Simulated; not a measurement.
**Single-point calculation of Ir**

Ir (P6₃/mmc, 2 atoms in the cell), computed with DFT, PBE, plane waves, PAW, no spin polarisation.

The structure derives from a Materials Project entry. Figures and captions count atoms from 1; the log counts them from 0 in places.

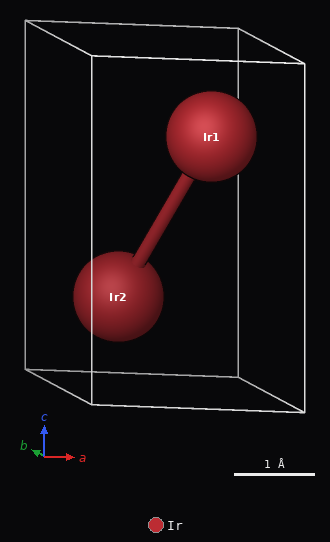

*The structure as given in the input (ball-and-stick view of the cell of the calculation, seen slightly off an axis; atoms are numbered from 1 in the order of the input).*

Input file
```yaml
crystal:
  lattice:
    - [2.7451266702, -4.43855e-05, 0.0001722649]
    - [-1.3726032551, 2.3774847352, -0.0001668166]
    - [-6.5745e-05, 0.0002344399, 4.4621394408]
  atoms:
    - { symbol: Ir, position: [0.6666619127, 0.3333314203, 0.7500008563] }
    - { symbol: Ir, position: [0.3333380873, 0.6666685797, 0.2499991437] }
basis:
  ecutwfc: 420
kpoints:
  mp_grid: { grid: [12, 12, 8] }
hamiltonian:
  xc: pbe
scf:
  occupations: { method: methfessel_paxton, width: 0.01 }
output:
  forces: true
  eigenvalues: true
  stress: true
```

Machine: 1 thread of Arm Neoverse V1, 24 GiB of memory available, shared host.

Command:
```bash
dft run input.yaml --threads 1 --pin off --max-ram 2560MiB --backend cpu --events-out ev --progress --plain --runs-dir out
```

What the program printed
```
Warning: 4 symmetry operations that the atoms keep within the bar at which the run's group was sought (crystal.symmetry.tolerance 1.0e-5, or twice it) were not taken beside the 2 unitary ones that the detection took (of a slab, those that keep its plane). If the more symmetric cell is meant, write the vectors of crystal.lattice to more decimals, or, with the positions in fractional coordinates, give it by lengths and angles (which lays the cell in the standard orientation, to which the deck's other Cartesian keys then refer), with the lengths that are meant to be equal typed equal, the angles likewise, and each angle that the symmetry fixes typed at its exact value (of a frozen-density pass: in the run whose state it reads). The detection then takes those 4 too, where the atoms keep them as a group. The lattice (crystal.lattice as typed, or as saved on a frozen-density pass laid at its state's geometry) misses each of them by more than the tolerance, the farthest off changing a squared length by the fraction 7.6e-5. The run does not impose them: its cell is that one, or, where this deck is also told that its lattice was moved onto its group, that cell laid onto the operations that were taken. If the cell is strained on purpose, what lies past the tolerance is rightly left out.
Engine: dft, aarch64-unknown-linux-gnu
Pseudopotentials: kind: paw
Pseudopotential: Ir, paw, valence charge 17, recommended cutoff 420 eV (normal), Ir.paw
Functional definition: PBE
  parameter kappa = 0.804
  parameter beta = 0.06672455060314922
  exchange = pbe_x(kappa = kappa, mu = beta*pi^2/3)
  correlation = pbe_c(beta = beta)
Crystal: 2 atoms, lattice volume = 29.122 Å³
Basis set: ecut = 420 eV, 573 PW (Γ), exchange–correlation on 40×40×60 points (8 copies of the dense FFT grid, shifted against one another)
Bands: 21, of which v1, the nominal top of the filled ones, is band 17 counted from 1 (16 counted from 0)
Symmetry: 2 space group operations
Space group: P-1 (ITA 2), of the structure as read, at distance tolerance 3.1e-5 Å
k-points: 580 of 1152
Non-local potential: Ir, projectors of the file, l = 0: 3, l = 1: 2, l = 2: 2, l = 3: 1
PAW form: soft (Blöchl's): semilocal exchange-correlation on the pseudo side does not see the compensation charge
PAW one-centre angular grid: Ir, 590 points (default); XC on 64 Gauss nodes
Initial density: superposition of atomic densities (neutral atoms: chi_scale 0, normalization atom), corrected by the library's trained network
Initial wavefunctions: pseudopotential atomic-orbital guess
Functional: x = pbe(κ = 0.804, μ = 0.2195149727645171), c = pbe(β = 0.06672455060314922)
SCF iter   1: F=—  HF=-23870.474690 eV  |F-HF|=—  |Δ(HF+E_count)|=         —  Δρ=7.90e-3  dr2=5.92e-3  ethr=1.77e-3  ⟨swp⟩=5.1  Hψ=47861  notcnv=0
preconditioner: auto → none  [insulator: Δε(μ)=0.016 eV  Ē_g=7.798 eV  σ=0.010 eV  W_gap=0.66  n_scr=8 (ndim 8)  ℏωp=29.2 eV  f_vac=0.000  D(μ)=3.18/eV (n_scr^D=36)  ε∞_Penn≈15.0]
SCF iter   2: F=—  HF=-23870.478904 eV  |F-HF|=—  |Δ(HF+E_count)|=   4.21e-3  S|Δr|=    0.00e0  Δρ=3.89e-3  dr2=1.00e-3  ethr=1.74e-5  ⟨swp⟩=2.0  Hψ=23881  notcnv=0  defer=239
SCF iter   3: F=—  HF=-23870.480338 eV  |F-HF|=—  |Δ(HF+E_count)|=   1.43e-3  S|Δr|=    0.00e0  Δρ=7.52e-4  dr2=4.82e-5  ethr=2.95e-6  ⟨swp⟩=2.0  Hψ=19233  notcnv=0  defer=239
SCF iter   4: F=—  HF=-23870.480411 eV  |F-HF|=—  |Δ(HF+E_count)|=   7.35e-5  S|Δr|=    0.00e0  Δρ=5.67e-5  dr2=3.33e-7  ethr=1.42e-7  ⟨swp⟩=2.0  Hψ=17163  notcnv=0  defer=239
SCF iter   5: F=-23870.480411 eV  HF=-23870.480411 eV  |F-HF|=4.19e-8  |Δ(HF+E_count)|=   1.20e-7  S|Δr|=    0.00e0  Δρ=8.61e-6  dr2=4.94e-8  ethr=2.94e-10  ⟨swp⟩=5.9  Hψ=48721  notcnv=0
SCF 1 converged in 5 iterations: F = -23870.480411 eV  dr2 = 4.94e-8
  greatest PAW one-centre occupation: 1.000 electrons in one spin orbital (limit 2), on the Ir atom at site 1 (counted from 0), in its partial waves of l = 0
```

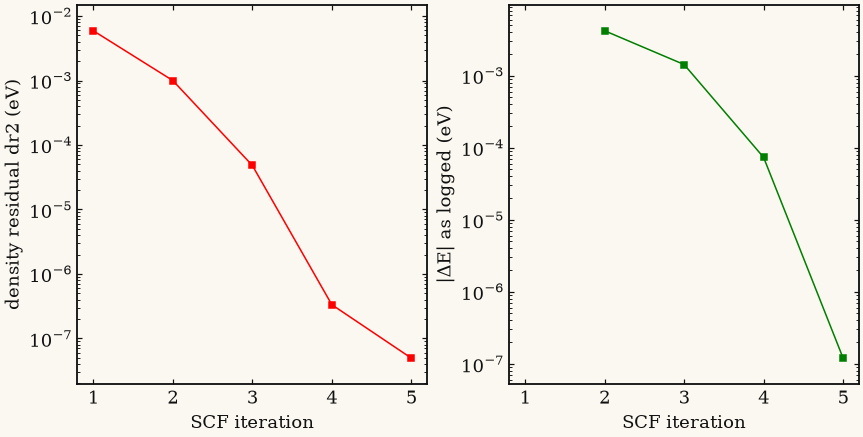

*Convergence of the self-consistent field: density residual dr2 and size of the energy change against the SCF iteration.*

The residual falls at every step.

```
SCF converged after 5 iterations
Stability not checked: this state was not tested for a lower state beside it, because cold or Methfessel-Paxton smearing, or corrected tetrahedra, fill the levels in a way that the test cannot read (fill_not_monotonic; see scf.lower_state_search)
Free energy (F): -23870.480411 eV
Harris-Foulkes:  -23870.480411 eV  (|F-HF|=4.19e-8)
Internal energy: -23870.480374 eV  (E = F + TS)
E sigma→0 (E₀):  -23870.480402 eV
Entropy (-TS):   -0.000037 eV (-0.019 meV/atom)
Fermi energy:    25.014208 eV
--- Per-component energies (eV) ---
  E_band       = -191.081081
  E_kinetic    = 1244.838852
  E_local      = -2194.646566  (includes V_loc(G=0)·N_el)
  E_nonlocal   = 145.113821
  E_hartree    = 838.413666
  E_xc         = -535.538774
  E_vxc        = -599.660953  (∫ρ·V_xc dr)
  E_paw        = -18446.678728  (= ΣΔE_a)
  E_vpaw       = -463.554158  (= ΣTr[D̂ρ^β])
  E_aug_tail   = 0.000111  (compensation charges beyond the density's cutoff)
  E_ewald      = -4921.982757
  E_smearing   = -0.000037  (= −TS)
  E_closure    = 0.000000  (closes the sum)
  Σ components = -23870.480411   (vs F -23870.480411, Δ=0.00e0)
--- Forces (eV/Å), atoms counted from 1 ---
  atom   1  Ir     0.00004264    -0.00005210    -0.00028844
  atom   2  Ir    -0.00004264     0.00005210     0.00028844
  max |Σ_I F_I| component: 0.00e0 eV/Å
--- Stress (GPa, compression-positive) ---
       -0.315335       0.007401      -0.003348
        0.007401      -0.337249      -0.001252
       -0.003348      -0.001252       0.583128
  P = ⅓ Tr σ = -0.0232 GPa (-0.232 kbar)
--- Band table (eV; the first three rows and the last of 580) ---
  k-point 0: bands = ["-67.8619", "-67.8030", "-25.1002", "-24.4767", "-24.4767", "-24.3792", "-24.3729", "-24.3728", "14.0839", "17.1139", "21.2097", "21.3280", "21.3292", "21.9533", "21.9543", "22.7528", "22.7532", "24.2351", "25.2906", "25.2908", "31.8177"]
  k-point 1: bands = ["-67.8596", "-67.8052", "-25.0737", "-24.4728", "-24.4727", "-24.4077", "-24.3769", "-24.3768", "14.2551", "17.1204", "21.1316", "21.2551", "21.2562", "21.8670", "21.8680", "22.9572", "22.9577", "23.6045", "25.2836", "25.2838", "32.7044"]
  k-point 2: bands = ["-67.8533", "-67.8116", "-24.9980", "-24.4884", "-24.4616", "-24.4615", "-24.3882", "-24.3881", "14.7462", "17.0886", "20.9353", "21.1472", "21.1482", "21.6544", "21.6554", "22.3446", "23.4397", "23.4402", "25.2111", "25.2114", "34.7552"]
  k-point 579: bands = ["-67.7950", "-67.7950", "-25.0559", "-25.0559", "-24.5716", "-24.5716", "-24.5558", "-24.5558", "17.4744", "17.4744", "19.2511", "19.2512", "22.9798", "22.9799", "24.0942", "24.0944", "25.9580", "25.9582", "26.9963", "26.9964", "32.4524"]
```

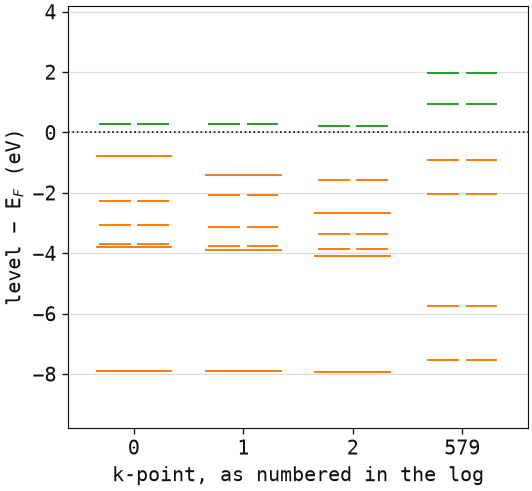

*Kohn–Sham levels near the Fermi level (dotted) at the few k-points that the log prints; levels within 0.02 eV of each other stand side by side.*

The system is metallic on the full mesh.

Results in brief

```csv
quantity,value
outcome,converged
space group (tolerance 0.01 Å),P6₃/mmc (194)
electrons treated,34
free energy,−23870.4804 eV
Fermi energy,25.014 eV
gap on the k-point mesh,none (metallic)
pressure,−0.02 GPa
largest force (length of the vector),under 0.001 eV/Å
wall time,14 s
peak memory,0.52 GiB
```

Notes

Settings chosen away from the usual ones: scf.occupations.method set to methfessel_paxton (from gaussian); scf.occupations.width set to 0.01 (from 0.15). The program warns: near-symmetries of the structure were not used. Spin–orbit coupling is left out, which matters for Ir.
